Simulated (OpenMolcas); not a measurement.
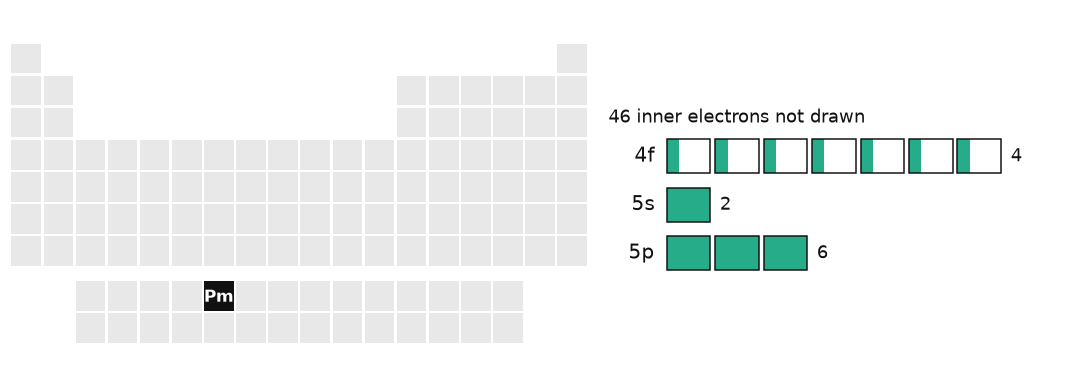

Left, the place of promethium in the periodic table; right, the outer shells of the leading configuration of the lowest level: a box for each of the 2l + 1 orbitals, shaded by the share of the shell that is filled, with the electron count at the right.

# Run report: Pm³⁺, multiconfigurational calculation (part 1 of 2)

- system: Pm³⁺, among 8 point charges of −1.5 e at 2.53 Å, square antiprism (D4d), axial distortion 1.1, whose field is part of the energies.
- method: state-averaged CASSCF, active space 4 electrons in the shell 4f, basis ANO-RCC-VDZP, DKH2 scalar Hamiltonian, spin-orbit coupling by RASSI with atomic mean-field integrals (OpenMolcas)

### Input
```
&GATEWAY
Coord
1

Pm 0.0 0.0 0.0
Basis=ANO-RCC-VDZP
Group=NoSym
NoMove
AngMom=0.0 0.0 0.0
AMFI
XField
8 Angstrom 0
2.083208 0.862893 1.147415 -1.500000
-0.862893 2.083208 1.147415 -1.500000
-2.083208 -0.862893 1.147415 -1.500000
0.862893 -2.083208 1.147415 -1.500000
2.083208 -0.862893 -1.147415 -1.500000
0.862893 2.083208 -1.147415 -1.500000
-2.083208 0.862893 -1.147415 -1.500000
-0.862893 -2.083208 -1.147415 -1.500000
&SEWARD
&RASSCF
FileOrb=start.orb
Symmetry=1
Spin=5
nActEl=4 0 0
Inactive=27
Ras2=7
CIRoot=35 35 1
SDav=35
CIMx=300
Iter=120 100
PrWF=0.3
OrbListing=Nothing
MaxOrb=0
>>> COPY $Project.JobIph JOB001
&RASSCF
FileOrb=start.orb
Symmetry=1
Spin=3
nActEl=4 0 0
Inactive=27
Ras2=7
CIRoot=162 162 1
SDav=210
CIMx=300
Iter=120 100
PrWF=0.3
OrbListing=Nothing
MaxOrb=0
CIOnly
>>> COPY $Project.JobIph JOB002
&RASSCF
FileOrb=start.orb
Symmetry=1
Spin=1
nActEl=4 0 0
Inactive=27
Ras2=7
CIRoot=162 162 1
SDav=196
CIMx=300
Iter=120 100
PrWF=0.3
OrbListing=Nothing
MaxOrb=0
CIOnly
>>> COPY $Project.JobIph JOB003
&RASSI
NrOfJobIphs=3 32 106 31
1 2 3 4 5 6 7 8 9 10 11 12 13 14 15 16 17 18 19 20 21 22 23 24 25 26 27
28 29 30 31 32
1 2 3 4 5 6 7 8 9 10 11 12 13 14 15 16 17 18 19 20 21 22 23 24 25 26 27
28 29 30 31 32 33 34 35 36 37 38 39 40 41 42 43 44 45 46 47 48 49 50 51
52 53 54 55 56 57 58 59 60 61 62 63 64 65 66 67 68 69 70 71 72 73 74 75
76 77 78 79 80 81 82 83 84 85 86 87 88 89 90 91 92 93 94 95 96 97 98 99
100 101 102 103 104 105 106
1 2 3 4 5 6 7 8 9 10 11 12 13 14 15 16 17 18 19 20 21 22 23 24 25 26 27
28 29 30 31
IphNames
JOB001
JOB002
JOB003
EJob
SpinOrbit
DIPRint=1.0
SOCoupling=1000.0
Subsets=2
Property=9
'ANGMOM' 1 'ANGMOM' 2 'ANGMOM' 3 'MLTPL  1' 1 'MLTPL  1' 2 'MLTPL  1' 3
'AMFI' 1 'AMFI' 2 'AMFI' 3
SOProperty=3
'ANGMOM' 1 'ANGMOM' 2 'ANGMOM' 3
```

The file start.orb holds starting orbitals from an earlier step. A driver script formed the levels outside the program, from RASSI's spin-orbit matrix and the active-space energies, averaged over the components of each term or state.

Run as:
```bash
OMP_NUM_THREADS=1 MOLCAS_MEM=2252 MOLCAS_PROJECT=a pymolcas a.inp > a.log  # once for each step of the input, in one work folder
```

### The program's output (extracts)
```
--- SEWARD ---
Basis set label: PM.ANO-RCC...7S6P4D2F1G.

      Electronic valence basis set:
      ------------------
      Associated Effective Charge  61.000000 au
      Associated Actual Charge     61.000000 au
      Nuclear Model: Point charge

      Shell  nPrim  nBasis  Cartesian Spherical Contaminant
         s      25       7        X
         p      22       6        X
         d      15       4                 X
         f      11       2                 X
         g       4       1                 X
                  Relativistic Douglas-Kroll-Hess integrals:
                    - DKH order of Hamiltonian: 2
                    - DKH order of Properties : 0
                  Atomic mean-field integrals
--- RASSCF ---
Wave function specifications:
      -----------------------------

      Number of closed shell electrons          54
      Number of electrons in active shells       4
      Max number of holes in RAS1 space          0
      Max nr of electrons in RAS3 space          0
      Number of inactive orbitals               27
      Number of active orbitals                  7
      Number of secondary orbitals              34
      Spin quantum number                      2.0
      State symmetry                             1
Orbital specifications:
      -----------------------

      Symmetry species                           1
                                                 a
      Frozen orbitals                            0
      Inactive orbitals                         27
      Active orbitals                            7
      RAS1 orbitals                              0
      RAS2 orbitals                              7
      RAS3 orbitals                              0
      Secondary orbitals                        34
      Deleted orbitals                           0
      Number of basis functions                 68
      Number of CSFs                            35
      Number of root(s) required                35
      Iter CI   SX   CI       RASSCF       Energy    max ROT     max BLB   max BLB  Level Ln srch  Step   QN
          iter iter root      energy       change     param      element    value   shift minimum  type update
 Nr of preliminary CI iterations:   1
      Total energies have been shifted. Add               -10000.00 au
        1   1    9    0   -18.21474859    0.00E+00  -9.55E-02   26  41 1 -3.01E-01*  0.29   0.00    SX    NO
        2   1    9    0   -18.34290827   -1.28E-01* -4.37E-02   21  45 1 -1.11E-01*  0.64   0.00    SX    NO
        3   1    9    0   -18.36036801   -1.75E-02* -1.20E-02   18  42 1  3.45E-02*  0.51   0.00    SX    NO
        4   1    8    0   -18.36230325   -1.94E-03* -5.97E-03   19  43 1 -1.35E-02*  0.56   0.00    SX    NO
        5   1    8    0   -18.36260136   -2.98E-04* -1.27E-03   22  46 1  5.09E-03*  0.54   0.75    QN   YES
        6   1    7    0   -18.36264964   -4.83E-05*  4.03E-04   26  38 1  1.31E-03*  0.55   1.09    QN   YES
        7   1    6    0   -18.36265162   -1.98E-06*  1.77E-04   26  38 1  3.74E-04*  0.55   1.38    QN   YES
        8   1    5    0   -18.36265185   -2.31E-07*  1.64E-05   25  40 1  4.39E-05   0.55   1.05    QN   YES
        9   1    4    0   -18.36265186   -3.26E-09  -8.42E-06   27  31 1 -1.35E-05   0.55   1.38    QN   YES
      Convergence after  9 iterations
       10   1    4    0   -18.36265186   -4.31E-10  -8.42E-06   27  31 1 -2.56E-06   0.55   1.38    QN   YES
      Natural orbitals and occupation numbers for root  1
      sym 1:   0.500027   0.500043   0.499973   1.000000   0.499973   0.499957   0.500027
      Natural orbitals and occupation numbers for root  2
      sym 1:   0.499973   0.499957   0.500027   1.000000   0.500027   0.500043   0.499973
      Natural orbitals and occupation numbers for root  3
      sym 1:   0.500000   0.500000   1.000000   0.000000   1.000000   0.500000   0.500000
::    RASSCF root number  1 Total energy: -10018.43359354
::    RASSCF root number  2 Total energy: -10018.43359354
::    RASSCF root number  3 Total energy: -10018.43271082
::    RASSCF root number  4 Total energy: -10018.43271082
::    RASSCF root number  5 Total energy: -10018.43177286
::    RASSCF root number  6 Total energy: -10018.43177236
::    RASSCF root number  7 Total energy: -10018.43124081
::    RASSCF root number  8 Total energy: -10018.43124081
::    RASSCF root number  9 Total energy: -10018.43116699
::    RASSCF root number 10 Total energy: -10018.43112819
::    RASSCF root number 11 Total energy: -10018.43112819
::    RASSCF root number 12 Total energy: -10018.43108929
::    RASSCF root number 13 Total energy: -10018.43108929
::    RASSCF root number 14 Total energy: -10018.36415732
::    RASSCF root number 15 Total energy: -10018.36390283
::    RASSCF root number 16 Total energy: -10018.36390283
::    RASSCF root number 17 Total energy: -10018.36288524
::    RASSCF root number 18 Total energy: -10018.36288524
::    RASSCF root number 19 Total energy: -10018.36275458
::    RASSCF root number 20 Total energy: -10018.36156431
::    RASSCF root number 21 Total energy: -10018.36156431
::    RASSCF root number 22 Total energy: -10018.32300731
::    RASSCF root number 23 Total energy: -10018.32297917
::    RASSCF root number 24 Total energy: -10018.32297917
::    RASSCF root number 25 Total energy: -10018.32293498
::    RASSCF root number 26 Total energy: -10018.32293498
::    RASSCF root number 27 Total energy: -10018.32284994
::    RASSCF root number 28 Total energy: -10018.32284994
::    RASSCF root number 29 Total energy: -10018.32279871
::    RASSCF root number 30 Total energy: -10018.32279847
--- RASSCF ---
Wave function specifications:
      -----------------------------

      Number of closed shell electrons          54
      Number of electrons in active shells       4
      Max number of holes in RAS1 space          0
      Max nr of electrons in RAS3 space          0
      Number of inactive orbitals               27
      Number of active orbitals                  7
      Number of secondary orbitals              34
      Spin quantum number                      1.0
      State symmetry                             1
Orbital specifications:
      -----------------------

      Symmetry species                           1
                                                 a
      Frozen orbitals                            0
      Inactive orbitals                         27
      Active orbitals                            7
      RAS1 orbitals                              0
      RAS2 orbitals                              7
      RAS3 orbitals                              0
      Secondary orbitals                        34
      Deleted orbitals                           0
      Number of basis functions                 68
      Number of CSFs                           210
      Number of root(s) required               162
      Iter CI   SX   CI       RASSCF       Energy    max ROT     max BLB   max BLB  Level Ln srch  Step   QN
          iter iter root      energy       change     param      element    value   shift minimum  type update
 Nr of preliminary CI iterations:   1
        1   1    0    0-10018.26860363    0.00E+00   0.00E+00   31  56 1 -7.06E-03*  0.00   0.00    SX    NO
      Natural orbitals and occupation numbers for root  1
      sym 1:   0.537148   0.575156   0.595666   0.584061   0.595666   0.575156   0.537148
      Natural orbitals and occupation numbers for root  2
      sym 1:   0.537482   0.571054   0.600867   0.557411   0.600320   0.595419   0.537447
      Natural orbitals and occupation numbers for root  3
      sym 1:   0.537482   0.600320   0.600867   0.595419   0.571054   0.557411   0.537447
::    RASSCF root number  1 Total energy: -10018.34971299
::    RASSCF root number  2 Total energy: -10018.34971239
::    RASSCF root number  3 Total energy: -10018.34971239
::    RASSCF root number  4 Total energy: -10018.34970057
::    RASSCF root number  5 Total energy: -10018.34970057
::    RASSCF root number  6 Total energy: -10018.34965025
::    RASSCF root number  7 Total energy: -10018.34965025
::    RASSCF root number  8 Total energy: -10018.34952978
::    RASSCF root number  9 Total energy: -10018.34952879
::    RASSCF root number 10 Total energy: -10018.34932099
::    RASSCF root number 11 Total energy: -10018.34932099
::    RASSCF root number 12 Total energy: -10018.34902716
::    RASSCF root number 13 Total energy: -10018.34902716
::    RASSCF root number 14 Total energy: -10018.34862425
::    RASSCF root number 15 Total energy: -10018.34862425
::    RASSCF root number 16 Total energy: -10018.32913822
::    RASSCF root number 17 Total energy: -10018.32913822
::    RASSCF root number 18 Total energy: -10018.32736435
::    RASSCF root number 19 Total energy: -10018.32736316
::    RASSCF root number 20 Total energy: -10018.32602482
::    RASSCF root number 21 Total energy: -10018.32602482
::    RASSCF root number 22 Total energy: -10018.32532891
::    RASSCF root number 23 Total energy: -10018.32532891
::    RASSCF root number 24 Total energy: -10018.32505648
::    RASSCF root number 25 Total energy: -10018.32505648
::    RASSCF root number 26 Total energy: -10018.32498936
::    RASSCF root number 27 Total energy: -10018.31947817
::    RASSCF root number 28 Total energy: -10018.31947811
::    RASSCF root number 29 Total energy: -10018.31822827
::    RASSCF root number 30 Total energy: -10018.31822827
--- RASSCF ---
Wave function specifications:
      -----------------------------

      Number of closed shell electrons          54
      Number of electrons in active shells       4
      Max number of holes in RAS1 space          0
      Max nr of electrons in RAS3 space          0
      Number of inactive orbitals               27
      Number of active orbitals                  7
      Number of secondary orbitals              34
      Spin quantum number                      0.0
      State symmetry                             1
Orbital specifications:
      -----------------------

      Symmetry species                           1
                                                 a
      Frozen orbitals                            0
      Inactive orbitals                         27
      Active orbitals                            7
      RAS1 orbitals                              0
      RAS2 orbitals                              7
      RAS3 orbitals                              0
      Secondary orbitals                        34
      Deleted orbitals                           0
      Number of basis functions                 68
      Number of CSFs                           196
      Number of root(s) required               162
      Iter CI   SX   CI       RASSCF       Energy    max ROT     max BLB   max BLB  Level Ln srch  Step   QN
          iter iter root      energy       change     param      element    value   shift minimum  type update
 Nr of preliminary CI iterations:   1
        1   1    0    0-10018.19889262    0.00E+00   0.00E+00   31  56 1 -1.24E-02*  0.00   0.00    SX    NO
      Natural orbitals and occupation numbers for root  1
      sym 1:   0.413089   0.681257   0.418187   0.974935   0.418187   0.681257   0.413089
      Natural orbitals and occupation numbers for root  2
      sym 1:   0.468263   0.625387   0.736698   0.911986   0.212270   0.651488   0.393909
      Natural orbitals and occupation numbers for root  3
      sym 1:   0.212270   0.625387   0.393909   0.911986   0.736698   0.651488   0.468263
::    RASSCF root number  1 Total energy: -10018.30077067
::    RASSCF root number  2 Total energy: -10018.30072435
::    RASSCF root number  3 Total energy: -10018.30072435
::    RASSCF root number  4 Total energy: -10018.30056719
::    RASSCF root number  5 Total energy: -10018.30056719
::    RASSCF root number  6 Total energy: -10018.30024837
::    RASSCF root number  7 Total energy: -10018.30024837
::    RASSCF root number  8 Total energy: -10018.29970076
::    RASSCF root number  9 Total energy: -10018.29969995
::    RASSCF root number 10 Total energy: -10018.29887346
::    RASSCF root number 11 Total energy: -10018.29887346
::    RASSCF root number 12 Total energy: -10018.29779396
::    RASSCF root number 13 Total energy: -10018.29779396
::    RASSCF root number 14 Total energy: -10018.29661940
::    RASSCF root number 15 Total energy: -10018.29661940
::    RASSCF root number 16 Total energy: -10018.29570345
::    RASSCF root number 17 Total energy: -10018.29570345
::    RASSCF root number 18 Total energy: -10018.28475161
::    RASSCF root number 19 Total energy: -10018.28475161
::    RASSCF root number 20 Total energy: -10018.28361648
::    RASSCF root number 21 Total energy: -10018.28361648
::    RASSCF root number 22 Total energy: -10018.28318632
::    RASSCF root number 23 Total energy: -10018.27530667
::    RASSCF root number 24 Total energy: -10018.27530457
::    RASSCF root number 25 Total energy: -10018.27245542
::    RASSCF root number 26 Total energy: -10018.27245542
::    RASSCF root number 27 Total energy: -10018.27142742
::    RASSCF root number 28 Total energy: -10018.27142742
::    RASSCF root number 29 Total energy: -10018.27094310
::    RASSCF root number 30 Total energy: -10018.27094310
```

(Continued in part 2.) Outcome of the run: converged.

The OpenMolcas run behind this needed 94 s of wall time on one thread (processor not recorded).
